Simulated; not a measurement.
# Sn⁺ in [Kr] 4d10 5s2 5p1: an all-electron calculation

Aim: the levels, the sizes of the orbitals and the parts of the energy of the tin ion Sn+.

Program: a radial shooting solver on a logarithmic mesh, Libxc functionals. Level of theory: scalar-relativistic Kohn-Sham, PBE, spin-polarised, spherical densities, finite nucleus; open shells are filled with parallel spins first. These are calculated values, not measurements, unless marked.

### 1 The system

| Item | Value |
| --- | --- |
| element | tin (Z = 50) |
| charge | +1 |
| electrons | 49 |
| configuration | [Kr] 4d10 5s2 5p1 |
| nuclear rms radius | 4.6519 fm |

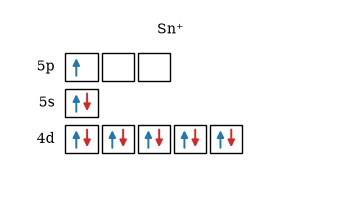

Occupation of the outer shells (arrows by Hund's rule).

### 2 The calculation

The run's settings:

```text
Z 50
configuration [Kr] 4d10 5s2 5p1 6s0 4f0 5d0 6p0
relativity scalar-relativistic
functional pbe,pbe
spin polarised
nucleus finite rms 4.6519 fm
c 137.035999084
```

Q: Predict the outcome of this run.

The runs gave:

```
                        quantity                   value
                    total energy     -6176.79603 hartree
exchange-correlation share of it                  2.66 %
                            −T/E                  1.0440
          highest occupied level       5p up, -10.619 eV
    most extended occupied level  5p up, <r> = 2.89 bohr
 radius at density 0.001 e/bohr³               4.21 bohr
    maxima of the radial density                       4
         ionisation energy, NIST        14.633 (exp.) eV
```

What this shows: The radial density shows 4 maxima for 5 occupied principal shells; where shells overlap, one shows as a shoulder or not at all. Relativity lifts −T/E to 1.044. Minus the highest eigenvalue, 10.619 eV, is 73 % of the tabulated ionisation energy (14.633 eV); the potential of a semilocal functional falls off too fast, so its top eigenvalue is too shallow. Open shells are spherical and high-spin; term and fine-structure splittings are not resolved. Spin-orbit splitting is averaged out at the scalar-relativistic level.

**Sources of the measured values.**

From NIST: ionisation energy of Sn⁺ 14.6331 eV.

Timing: the run behind this needed 0.26 s on one thread (processor not recorded).
